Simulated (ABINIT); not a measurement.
# A GW chain in ABINIT: AlAs (F-43m), part 3 of 3

Aim: the G0W0 gap of AlAs (F-43m) on PBE with spin-orbit coupling, step by step.

ABINIT 10.8.3; PBE and many-body steps on it, plane waves. Known limits of the many-body steps: not at the basis limit; exchange with frozen shells missing; screening head approximate; coarse k mesh.

So far. Step 4 (Empty states on the mesh, 4×4×4 mesh, 68 bands): On this mesh the gap is 1.337 eV. Step 5 (Screening, 4×4×4 mesh, 62 bands, screening to 98 eV): Local fields lower ε∞ by 11 %. On a Γ-centred mesh this coarse the value itself is usually too large, while a short band sum pulls it down.

## Step 6: Self-energy, 4×4×4 mesh, 62 bands, screening to 98 eV

The self-energy is evaluated for the states that the input lists, and the levels follow from it, in one-shot runs by the linearised quasiparticle equation.

This step: G0W0 on PBE with spin-orbit coupling, plane waves, norm-conserving pseudopotentials.

run.abi

```
acell 3*1.0 Angstrom
rprim 
  0.000000000000 2.830400000000 2.830400000000
  2.830400000000 0.000000000000 2.830400000000
  2.830400000000 2.830400000000 -0.000000000000
ntypat 2
znucl 13 33
natom 2
typat 1 2
xred 
  0.000000000000 0.000000000000 0.000000000000
  0.250000000000 0.250000000000 0.250000000000
pp_dirpath "pseudos"
pseudos "Al.upf, As.upf"
ecut 38
nspinor 2
ngkpt 4 4 4
nshiftk 1
shiftk 0 0 0
kptopt 1
chksymbreak 0
istwfk *1
occopt 1
irdwfk 1
optdriver 4
nband 62
gwcalctyp 0
ecutsigx 38
symsigma 0
nkptgw 2
kptgw 
  0.0000000000 0.0000000000 0.0000000000
  0.5000000000 0.5000000000 0.0000000000
bdgw 
  15 22
  15 22
ecuteps 3.6
irdscr 1
ppmodel 1
indata_prefix "in"
outdata_prefix "out"
tmpdata_prefix "tmp"
```

Run with:

```console
$ OMP_NUM_THREADS=1 mpirun -n 4 abinit run.abi > log
```

Numbers of over 12 decimals in the logs are rounded to 6 here.

Log:

```text
.Version 10.8.3 of ABINIT. v10.8.2 released Aug 2026.

 Symmetries : space group F-4 3 m (#216); Bravais cF (face-center cubic)
[... echo of the input left out ...]
== DATASET  1 ==================================================================
-   mpi_nproc: 4, omp_nthreads: 1 (-1 if OMP is not activated)

--- !DatasetInfo
iteration_state: {dtset: 1, }
dimensions: {natom: 2, nkpt: 8, mband: 62, nsppol: 1, nspinor: 2, nspden: 1, mpw: 3479, }
cutoff_energies: {ecut:  38.0, pawecutdg:  -1.0, }
electrons: {nelect:   1.80000000E+01, charge:   0.00000000E+00, occopt:   1.00000000E+00, tsmear:   1.00000000E-02, }

 SIGMA: Calculation of the GW corrections

 Based on a program developped by R.W. Godby, V. Olevano, G. Onida, and L. Reining.
 Incorporated in ABINIT by V. Olevano, G.-M. Rignanese, and M. Torrent.
.Using double precision arithmetic ; gwpc =  8

[... cell and pseudopotentials left out ...]
--------------------------------------------------------------------------------

 ==== K-mesh for the wavefunctions ====
 Number of points in the irreducible wedge :     8
[... list of points left out ...]
 Together with 24 symmetry operations and time-reversal symmetry
 yields    64 points in the full Brillouin Zone.

 ==== Q-mesh for screening function ====
 Number of points in the irreducible wedge :     8
[... list of points left out ...]
 Together with 24 symmetry operations and time-reversal symmetry
 yields    64 points in the full Brillouin Zone.

 vcoul_init : cutoff-mode = AUXILIARY_FUNCTION
 q-points for optical limit:   1
     1)      0.000010    0.000020    0.000030
 setmesh: FFT mesh size selected  =    45x   45x   45
          total number of points  =        91125

 Number of electrons calculated from density =   18.0000; Expected =   18.0000
 average of density, n =  0.058817
 r_s =    1.5952
 omega_plasma =   23.3941 [eV]

 === KS Band Gaps ===
  >>>> For spin  1
   Minimum direct gap =   1.9484 [eV], located at k-point      :   0.0000  0.0000  0.0000
   Fundamental gap    =   1.3373 [eV], Top of valence bands at :   0.0000  0.0000  0.0000
                                       Bottom of conduction at :   0.5000  0.5000  0.0000
 SIGMA fundamental parameters:
 PLASMON POLE MODEL  1
 number of plane-waves for SigmaX                 3479
 number of plane-waves for SigmaC and W            113
 number of plane-waves for wavefunctions          3479
 number of bands                                    62
 number of independent spin polarizations            1
 number of spinorial components                      2
 number of k-points in IBZ                           8
 number of q-points in IBZ                           8
 number of symmetry operations                      24
 number of k-points in BZ                           64
 number of q-points in BZ                           64
 number of frequencies for dSigma/dE                 9
 frequency step for dSigma/dE [eV]                0.25
 number of omega for Sigma on real axis              0
 max omega for Sigma on real axis  [eV]           0.00
 zcut for avoiding poles [eV]                     0.10

 EPSILON^-1 parameters (SCR file):
 dimension of the eps^-1 matrix on file            113
 dimension of the eps^-1 matrix used               113
 number of plane-waves for wavefunctions          3479
 number of bands                                    62
 number of q-points in IBZ                           8
 number of frequencies                               2
 number of real frequencies                          1
 number of imag frequencies                          1

 matrix elements of self-energy operator (all in [eV])

 Perturbative Calculation

--- !SelfEnergy_ee
iteration_state: {dtset: 1, }
kpoint     : [   0.000,    0.000,    0.000, ]
spin       : 1
KS_gap     :    1.948
QP_gap     :    2.960
Delta_QP_KS:    1.011
data: !SigmaeeData |
     Band     E0 <VxcDFT>   SigX SigC(E0)      Z dSigC/dE  Sig(E)    E-E0       E
       15   3.672 -12.452 -15.208   2.064   0.788  -0.269 -12.997  -0.545   3.127
       16   3.672 -12.452 -15.210   2.065   0.788  -0.269 -12.998  -0.545   3.127
       17   3.672 -12.452 -15.206   2.063   0.788  -0.269 -12.996  -0.544   3.128
       18   3.672 -12.452 -15.204   2.062   0.788  -0.269 -12.996  -0.543   3.129
       19   5.621 -11.480  -7.544  -3.347   0.794  -0.259 -11.012   0.468   6.088
       20   5.621 -11.480  -7.544  -3.348   0.794  -0.259 -11.012   0.468   6.088
       21   7.845  -9.423  -4.866  -3.764   0.787  -0.271  -8.799   0.624   8.469
       22   7.845  -9.423  -4.865  -3.766   0.787  -0.271  -8.799   0.624   8.469

--- !SelfEnergy_ee
iteration_state: {dtset: 1, }
kpoint     : [   0.500,    0.500,    0.000, ]
spin       : 1
KS_gap     :    3.547
QP_gap     :    4.514
Delta_QP_KS:    0.967
data: !SigmaeeData |
     Band     E0 <VxcDFT>   SigX SigC(E0)      Z dSigC/dE  Sig(E)    E-E0       E
       15   1.337 -11.270 -14.693   2.568   0.770  -0.299 -11.928  -0.659   0.679
       16   1.337 -11.270 -14.692   2.567   0.770  -0.298 -11.928  -0.659   0.679
       17   1.463 -11.179 -14.542   2.507   0.771  -0.296 -11.839  -0.660   0.803
       18   1.463 -11.179 -14.542   2.508   0.771  -0.296 -11.839  -0.660   0.802
       19   5.009  -8.295  -4.577  -3.336   0.803  -0.246  -7.988   0.307   5.316
       20   5.009  -8.295  -4.577  -3.336   0.803  -0.246  -7.988   0.307   5.316
       21   5.874  -8.965  -5.076  -3.295   0.801  -0.249  -8.489   0.475   6.350
       22   5.874  -8.965  -5.076  -3.295   0.801  -0.249  -8.489   0.475   6.350

== END DATASET(S) ==============================================================
================================================================================

 -outvars: echo values of variables after computation  --------
           etotal      0.0000000000E+00
            nband          62
             nkpt           8
          spgroup         216
 [... the other variables as echoed above ...]

 Calculation completed.
```

It took 45 s on 4 MPI ranks of Arm Neoverse V2, shared host; peak memory 1.2 GiB; 3 min of CPU time.

This step gave:

- G0W0 gap on the points computed: 2.187 eV
- starting gap on the mesh: 1.337 eV
- k of the valence top: 0, 0, 0
- k of the conduction bottom: 0.5, 0.5, 0
- Z at the valence top: 0.788
- Z at the conduction bottom: 0.803
- least direct G0W0 gap on the computed points: 2.959 eV

The gap on the mesh goes from 1.34 eV to 2.19 eV, a correction of +0.85 eV.

Limits: finite bands, cutoff and mesh; exchange with frozen shells missing; screening head approximate; coarse k mesh. v1 is the top filled band, c1 the lowest empty one. Levels before and after the correction, in eV, zero at the valence-band top of each column:

```csv
,conduction bottom,valence top
Kohn-Sham,1.34,0.00
G0W0,2.19,0.00
```

```
                       level  energy (eV)
Kohn-Sham            Γ v3-v1        0.000
Kohn-Sham            Γ c1-c2        1.948
Kohn-Sham               Γ c3        4.173
Kohn-Sham     (0.5 0.5 0) v3       -2.335
Kohn-Sham  (0.5 0.5 0) v2-v1       -2.210
Kohn-Sham  (0.5 0.5 0) c1-c2        1.337
Kohn-Sham     (0.5 0.5 0) c3        2.202
     G0W0            Γ v3-v1       -0.002
     G0W0            Γ c1-c2        2.959
     G0W0               Γ c3        5.340
     G0W0     (0.5 0.5 0) v3       -2.450
     G0W0  (0.5 0.5 0) v2-v1       -2.326
     G0W0  (0.5 0.5 0) c1-c2        2.187
     G0W0     (0.5 0.5 0) c3        3.221
```

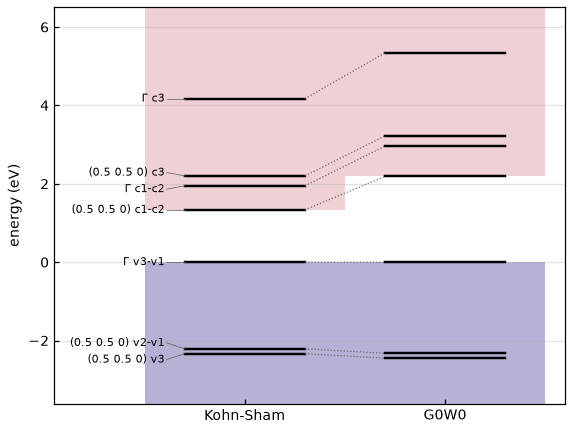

Levels before and after the correction. Shaded: valence and conduction bands.

## Step 7: Where the time went

Times are wall times on 4 MPI ranks of Arm Neoverse V2, shared host, good to a factor of about two.

| step | time | share | memory (GiB) |
| --- | --- | --- | --- |
| ground state | 40 s | 21 % | 0.38 |
| bands along the symmetry lines | 42 s | 23 % | 0.38 |
| empty states on the mesh | 30 s | 16 % | 0.36 |
| screening | 28 s | 15 % | 0.96 |
| self-energy | 45 s | 24 % | 1.2 |

## Step 8: What came out

```yaml
pbe_gap: 1.34 eV, indirect
g0w0_gap_on_the_mesh: 2.19 eV
gw_settings: 4×4×4 mesh, 62 bands, screening to 98 eV, Godby-Needs plasmon pole
known_limits: not at the basis limit; exchange with frozen shells missing; screening head approximate; coarse k mesh
```

What this shows: G0W0 moves the gap on the mesh from 1.34 eV to 2.19 eV (+0.85 eV), with Z of 0.79 and 0.80 at the edges. Local fields lower the RPA ε∞ on this mesh from 15.62 to 13.86; a Γ-centred mesh this coarse tends to raise both, most where the direct gap is narrow, while a short band sum lowers them. Only 2 of the mesh's irreducible points were corrected, so a valley elsewhere could overtake. Against experiment, by G0W0@PBE: the direct gap of 2.96 eV lies −0.06 eV from the measured 3.018 eV (direct, 300 K, quoted 2023). An exciton line or allowed optical edge lies below the quasiparticle gap by the binding energy; a forbidden edge can push the onset above it. The calculation has static nuclei and no excitons; a measured gap holds zero-point and thermal motion, which mostly lowers it. Bands and cutoff are finite, so the gap is not at the basis limit. The miss can reach some tenths of an eV and take either sign; the mesh is an error of its own. In the G0W0 run levels were corrected at 2 k points alone, so a gap called «on the mesh» is the least over those, and an edge elsewhere would be missed. The 4×4×4 mesh is coarse for this cell, which bears on the long-range parts of exchange and screening. The norm-conserving file of at least one element keeps a d shell over frozen s and p shells of the same row. Exchange with those shells is missing from the self-energy, an error of 0.3 to 0.9 eV in cases checked, whose sign depends on which edge lies on those atoms. The long-wavelength limit of the screening leaves out the non-local commutator, which shifts ε∞.

[Paths, hosts, dates, memory and timing lines, banners, echoed tables and standing remarks are left out of the program output.]

[Logs are printed without paths, hosts, clocks, repeated set-up lines and the standing remarks that a program may print on its own settings, such as how far it seeks lower states.]

[Runs of the session that timed out or met a known fault of the program may be left out.]

[Hosts, paths, dates, database ids (printed as entryN), source tags and the programs' standing remarks are cut or masked in the printed files.]

[G0W0 gaps are taken among the corrected bands and points alone; a level outside them can change the order at an edge.]

[Where the unnamed code stands beside ABINIT at settings called matched, ABINIT's density can come from a denser mesh and the files from another edition; pairs whose starting gaps differed by over 0.03 eV were left out, so agreement reads better than it is.]
